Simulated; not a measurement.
**C₂H₉ClInN: one molecule under many settings**

Aim: run C₂H₉ClInN under a spread of inputs, and see what each costs and gives.

Method: the settings change from run to run; program: unnamed code, Gaussian basis.

**1. The molecule**

The structure was relaxed beforehand with PBE0-D4 in a triple-zeta def2 set. In takes a core potential in def2 sets; no spin-orbit term is included.

SMILES `[CH3][In-]([CH3])([NH3+])[Cl]`, 14 atoms, charge 0, spin multiplicity 1.

Atoms are counted from 1 here; the program's logs count them from 0.

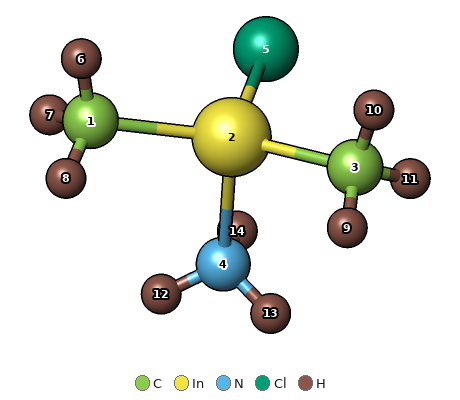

The geometry (carbon green, indium yellow, nitrogen blue, chlorine teal, hydrogen brown); atoms are numbered from 1 in the order of the file.

**2. B2GP-PLYP/ANO-RCC-VTZP**

Set apart from the defaults: multiplicity 3, atoms shaken by 0.08 Å, the search for lower states set to full.

Input file in.yaml:

```yaml
crystal:
  periodic: [false, false, false]
  atoms:
    - {symbol: C, position_ang: [-1.873055, 1.189860, 0.162359]}
    - {symbol: In, position_ang: [0.208711, 0.514166, -0.025697]}
    - {symbol: C, position_ang: [1.940117, 0.004965, 1.190276]}
    - {symbol: N, position_ang: [-0.292170, -1.645007, -1.072217]}
    - {symbol: Cl, position_ang: [1.040705, 1.241925, -2.075626]}
    - {symbol: H, position_ang: [-1.910616, 2.348587, 0.617469]}
    - {symbol: H, position_ang: [-2.337691, 1.032725, -0.803263]}
    - {symbol: H, position_ang: [-2.377363, 0.737202, 0.823726]}
    - {symbol: H, position_ang: [1.491430, -0.422720, 2.210910]}
    - {symbol: H, position_ang: [2.175044, 1.092066, 1.912958]}
    - {symbol: H, position_ang: [2.636372, -0.457902, 0.865890]}
    - {symbol: H, position_ang: [-1.108704, -1.961731, -1.057425]}
    - {symbol: H, position_ang: [0.438575, -2.396521, -0.621498]}
    - {symbol: H, position_ang: [0.099841, -1.522632, -1.961364]}
basis:
  gaussian: {orbitals: ANO-RCC-VTZP}
magnetization: {spin_polarized: true, initial_magnetization: 2}
hamiltonian: {xc: {name: B2GP-PLYP}}
scf: {lower_state_search: full}
output: {forces: true}
```

Started as:

```console
> dft run in.yaml --threads 4 --pin off --events-out ev --progress --plain --max-ram 11315MiB
```

What it wrote (excerpt; [...] marks lines left out):

```text
Functional definition: B2GP-PLYP
  name "B2GP-PLYP"
  cite "Karton, Tarnopolsky, Lamère, Schatz & Martin, J. Phys. Chem. A 112, 12868 (2008) doi:10.1021/jp801805p"
  cite "Becke, Phys. Rev. A 38, 3098 (1988) doi:10.1103/PhysRevA.38.3098"
  cite "Lee, Yang & Parr, Phys. Rev. B 37, 785 (1988) doi:10.1103/PhysRevB.37.785"
[...]
2006 factors; integrals over basis functions are off by at most 1.1e-3 eV
[...]
mean field -176252.62512694 eV, -6477.1645050949 hartree, gradient 2.5e-6 eV, S^2 2.025740; 9 other end points of the search recorded, 0 dependent functions left out
26 core orbitals not correlated: weight in the atoms' cores, before any rotation towards them, 1.000 or more for the frozen orbitals, at most 0.000 for the correlated occupied ones
reference -176252.62527202 eV, -6477.1645104265 hartree; 22, 20 occupied and 270, 272 virtual orbitals, 2006 factors
second order -40.17821275 eV of doubles, -0.00000000 eV of singles
[...]
Total energy: -176267.08942861 eV, -6477.6960583770 hartree
Relativity: scalar
Atom 0 at    -1.873055     1.189860     0.162359 Å, force     0.881331     7.306123    -2.514057 eV/Å
Atom 1 at     0.208711     0.514166    -0.025697 Å, force    -0.932265    -0.244573    -0.570208 eV/Å
Atom 2 at     1.940117     0.004965     1.190276 Å, force    -7.251567     7.937178    12.371665 eV/Å
Atom 3 at    -0.292170    -1.645007    -1.072217 Å, force    11.523070     0.971170     2.761733 eV/Å
Atom 4 at     1.040705     1.241925    -2.075626 Å, force     0.465871     0.231322    -0.910833 eV/Å
Atom 5 at    -1.910616     2.348587     0.617469 Å, force     0.515892    -2.826227    -1.834656 eV/Å
Atom 6 at    -2.337691     1.032725    -0.803263 Å, force     0.390402     0.290485    -0.527542 eV/Å
Atom 7 at    -2.377363     0.737202     0.823726 Å, force    -3.223347    -4.189142     5.152480 eV/Å
Atom 8 at     1.491430    -0.422720     2.210910 Å, force     0.397766    -0.094987    -2.856621 eV/Å
Atom 9 at     2.175044     1.092066     1.912958 Å, force    -0.257927    -2.483213    -3.155395 eV/Å
Atom 10 at     2.636372    -0.457902     0.865890 Å, force     8.901413    -5.796362    -4.946442 eV/Å
Atom 11 at    -1.108704    -1.961731    -1.057425 Å, force    -8.732872    -3.591741    -0.011213 eV/Å
Atom 12 at     0.438575    -2.396521    -0.621498 Å, force    -2.722566     2.215209    -1.134069 eV/Å
Atom 13 at     0.099841    -1.522632    -1.961364 Å, force     0.044799     0.274758    -1.824839 eV/Å
Dipole moment:    -0.206464    -0.643677     0.182554 e Å
```

Wall time 85 s (4 threads of AMD EPYC 9R45, shared host); peak memory 2.6 GiB.

Largest force 16.390 eV/Å, dipole 3.36 D, ⟨S²⟩ 2.026.

**3. wB97M-V/def2-mTZVPP**

This run has charge -1, multiplicity 2, coordinates scaled by 1.12.

Input file in.yaml:

```yaml
crystal:
  periodic: [false, false, false]
  atoms:
    - {symbol: C, position_ang: [-2.087413, 1.362551, 0.155661]}
    - {symbol: In, position_ang: [0.187759, 0.603627, -0.019796]}
    - {symbol: C, position_ang: [1.965325, 0.151092, 1.535376]}
    - {symbol: N, position_ang: [-0.159384, -1.805970, -1.117094]}
    - {symbol: Cl, position_ang: [1.217059, 1.297283, -2.433468]}
    - {symbol: H, position_ang: [-2.116621, 2.531305, 0.511031]}
    - {symbol: H, position_ang: [-2.626782, 1.282013, -0.937674]}
    - {symbol: H, position_ang: [-2.717415, 0.699369, 0.967045]}
    - {symbol: H, position_ang: [1.592291, -0.585227, 2.437462]}
    - {symbol: H, position_ang: [2.366745, 1.192733, 2.032382]}
    - {symbol: H, position_ang: [2.896844, -0.374117, 0.944378]}
    - {symbol: H, position_ang: [-1.234730, -2.149632, -1.231164]}
    - {symbol: H, position_ang: [0.441639, -2.652351, -0.658956]}
    - {symbol: H, position_ang: [0.260235, -1.585270, -2.152814]}
basis:
  gaussian: {orbitals: def2-mTZVPP}
total_charge: -1
magnetization: {spin_polarized: true, initial_magnetization: 1}
hamiltonian: {xc: {name: wB97M-V}}
```

Launched as before.

What it wrote (excerpt; [...] marks lines left out):

```text
Functional definition: wB97M-V
  name "wB97M-V"
  cite "Mardirossian & Head-Gordon, J. Chem. Phys. 144, 214110 (2016) doi:10.1063/1.4952647"
  cite "Becke, J. Chem. Phys. 107, 8554 (1997) doi:10.1063/1.475007"
  cite "Vydrov & Van Voorhis, J. Chem. Phys. 133, 244103 (2010) doi:10.1063/1.3521275"
  # Of w^i u^j: cxij and so on, Table III.
[...]
  gx(w, u) = 1 - cx + cx01*u + cx10*w
  gss(w, u) = css00 + css04*u^4 + css10*w + css20*w^2 + css43*w^4*u^3
  gos(w, u) = cos00 + cos10*w + (cos20 + cos21*u)*w^2 + (cos60 + cos61*u)*w^6
[...]
      + integral(e_c_pw_mod_opposite_spin*gos(b97_w_opposite, b97_u_opposite)) + vv10(b, c)
1704 factors; their error is unknown
398 factors; integrals over basis functions are off by at most 8.6e-6 eV
[...]
mean field -21403.65220456 eV, -786.5697106012 hartree, gradient 8.9e-6 eV, S^2 0.760330; 4 other end points of the search recorded, 0 dependent functions left out
reference -21403.65229569 eV, -786.5697139500 hartree; 34, 33 occupied and 136, 137 virtual orbitals, 1704 factors
Total energy: -21403.65229569 eV, -786.5697139500 hartree
```

Wall time 9 s (4 threads of AMD EPYC 9R45, shared host); peak memory 1.1 GiB.

⟨S²⟩ 0.760.

**4. wB97/def2-SVPD**

Input file in.yaml:

```yaml
crystal:
  periodic: [false, false, false]
  atoms:
    - {symbol: C, position_ang: [-1.863762, 1.216563, 0.138983]}
    - {symbol: In, position_ang: [0.167642, 0.538952, -0.017675]}
    - {symbol: C, position_ang: [1.754755, 0.134904, 1.370871]}
    - {symbol: N, position_ang: [-0.142307, -1.612473, -0.997405]}
    - {symbol: Cl, position_ang: [1.086660, 1.158288, -2.172740]}
    - {symbol: H, position_ang: [-1.889840, 2.260094, 0.456278]}
    - {symbol: H, position_ang: [-2.345341, 1.144654, -0.837209]}
    - {symbol: H, position_ang: [-2.426263, 0.624437, 0.863433]}
    - {symbol: H, position_ang: [1.421689, -0.522524, 2.176306]}
    - {symbol: H, position_ang: [2.113165, 1.064940, 1.814627]}
    - {symbol: H, position_ang: [2.586467, -0.334033, 0.843195]}
    - {symbol: H, position_ang: [-1.102437, -1.919314, -1.099254]}
    - {symbol: H, position_ang: [0.394320, -2.368170, -0.588354]}
    - {symbol: H, position_ang: [0.232353, -1.415420, -1.922155]}
basis:
  gaussian: {orbitals: def2-SVPD}
hamiltonian: {xc: {name: wB97}}
output: {forces: true}
```

Launched as before.

What it wrote (excerpt; [...] marks lines left out):

```text
Functional definition: wB97
  name "wB97"
  cite "Chai & Head-Gordon, J. Chem. Phys. 128, 084106 (2008) doi:10.1063/1.2834918"
  cite "Becke, J. Chem. Phys. 107, 8554 (1997) doi:10.1063/1.475007"
[...]
  # The coefficients of nought are those of the uniform gas.
[...]
      + integral(e_c_pw_opposite_spin*poly(b97_u_opposite, 1, cos1, cos2, cos3, cos4))
1718 factors; their error is unknown
827 factors; integrals over basis functions are off by at most 3.4e-5 eV
[...]
mean field -21403.77677300 eV, -786.5742884069 hartree, gradient 2.9e-5 eV, S^2 0.000000; 0 other end points of the search recorded, 0 dependent functions left out
[...]
reference -21403.77675612 eV, -786.5742877865 hartree; 33, 33 occupied and 158, 158 virtual orbitals, 1718 factors
Total energy: -21403.77675612 eV, -786.5742877865 hartree
[...]
Atom 4 at     1.086660     1.158288    -2.172740 Å, force     0.092255     0.057606    -0.220465 eV/Å
Atom 5 at    -1.889840     2.260094     0.456278 Å, force    -0.054537     0.305598     0.086445 eV/Å
Atom 6 at    -2.345341     1.144654    -0.837209 Å, force    -0.177886    -0.009495    -0.287107 eV/Å
Atom 7 at    -2.426263     0.624437     0.863433 Å, force    -0.203036    -0.156853     0.207337 eV/Å
Atom 8 at     1.421689    -0.522524     2.176306 Å, force    -0.061278    -0.198015     0.255784 eV/Å
Atom 9 at     2.113165     1.064940     1.814627 Å, force     0.139607     0.247626     0.151038 eV/Å
Atom 10 at     2.586467    -0.334033     0.843195 Å, force     0.273858    -0.145407    -0.132472 eV/Å
Atom 11 at    -1.102437    -1.919314    -1.099254 Å, force    -0.208596    -0.073873    -0.030707 eV/Å
Atom 12 at     0.394320    -2.368170    -0.588354 Å, force     0.118036    -0.171645     0.080636 eV/Å
Atom 13 at     0.232353    -1.415420    -1.922155 Å, force     0.074737     0.011097    -0.208672 eV/Å
Dipole moment:    -0.442486    -0.997363     0.423277 e Å
```

Run time: 2.8 s. Hardware: 4 threads of AMD EPYC 9R45, shared host.

Largest force 0.507 eV/Å, dipole 5.62 D.

**5. wB97X/def2-TZVP**

Options: coordinates scaled by 0.96.

Input file in.yaml:

```yaml
crystal:
  periodic: [false, false, false]
  atoms:
    - {symbol: C, position_ang: [-1.789212, 1.167901, 0.133424]}
    - {symbol: In, position_ang: [0.160936, 0.517394, -0.016968]}
    - {symbol: C, position_ang: [1.684564, 0.129508, 1.316036]}
    - {symbol: N, position_ang: [-0.136615, -1.547974, -0.957509]}
    - {symbol: Cl, position_ang: [1.043194, 1.111957, -2.085830]}
    - {symbol: H, position_ang: [-1.814247, 2.169690, 0.438027]}
    - {symbol: H, position_ang: [-2.251527, 1.098868, -0.803721]}
    - {symbol: H, position_ang: [-2.329213, 0.599459, 0.828896]}
    - {symbol: H, position_ang: [1.364821, -0.501623, 2.089253]}
    - {symbol: H, position_ang: [2.028638, 1.022342, 1.742042]}
    - {symbol: H, position_ang: [2.483009, -0.320672, 0.809467]}
    - {symbol: H, position_ang: [-1.058340, -1.842541, -1.055284]}
    - {symbol: H, position_ang: [0.378547, -2.273444, -0.564819]}
    - {symbol: H, position_ang: [0.223058, -1.358803, -1.845269]}
basis:
  gaussian: {orbitals: def2-TZVP}
hamiltonian: {xc: {name: wB97X}}
output: {forces: true}
```

The command is unchanged.

What it wrote (excerpt; [...] marks lines left out):

```text
Functional definition: wB97X
  name "wB97X"
  cite "Chai & Head-Gordon, J. Chem. Phys. 128, 084106 (2008) doi:10.1063/1.2834918"
  cite "Becke, J. Chem. Phys. 107, 8554 (1997) doi:10.1063/1.475007"
[...]
  # The coefficients of nought are those of the uniform gas.
[...]
      + exact_x_lr(omega)
[...]
      + integral(e_c_pw_opposite_spin*poly(b97_u_opposite, 1, cos1, cos2, cos3, cos4))
1611 factors; their error is unknown
420 factors; integrals over basis functions are off by at most 9.3e-6 eV
[...]
mean field -21411.23767332 eV, -786.8484714362 hartree, gradient 2.4e-5 eV, S^2 0.000000; 0 other end points of the search recorded, 0 dependent functions left out
[...]
reference -21411.23762223 eV, -786.8484695587 hartree; 33, 33 occupied and 201, 201 virtual orbitals, 1611 factors
Total energy: -21411.23762223 eV, -786.8484695587 hartree
[...]
Atom 4 at     1.043194     1.111957    -2.085830 Å, force     0.543494     0.458545    -1.193545 eV/Å
Atom 5 at    -1.814247     2.169690     0.438027 Å, force    -0.119778     1.584392     0.481877 eV/Å
Atom 6 at    -2.251527     1.098868    -0.803721 Å, force    -0.783064    -0.088203    -1.473628 eV/Å
Atom 7 at    -2.329213     0.599459     0.828896 Å, force    -0.912259    -0.852861     1.090222 eV/Å
Atom 8 at     1.364821    -0.501623     2.089253 Å, force    -0.438721    -0.989169     1.255028 eV/Å
Atom 9 at     2.028638     1.022342     1.742042 Å, force     0.596904     1.371909     0.718925 eV/Å
Atom 10 at     2.483009    -0.320672     0.809467 Å, force     1.301972    -0.717807    -0.761077 eV/Å
Atom 11 at    -1.058340    -1.842541    -1.055284 Å, force    -1.966884    -0.573066    -0.162362 eV/Å
Atom 12 at     0.378547    -2.273444    -0.564819 Å, force     1.100908    -1.492788     0.884573 eV/Å
Atom 13 at     0.223058    -1.358803    -1.845269 Å, force     0.738812     0.404500    -1.808749 eV/Å
Dipole moment:    -0.407249    -0.981458     0.333746 e Å
```

It took 4 s on 4 threads of AMD EPYC 9R45, shared host; peak memory 0.97 GiB.

Largest force 2.055 eV/Å, dipole 5.35 D.

[end of part 1 of 2]
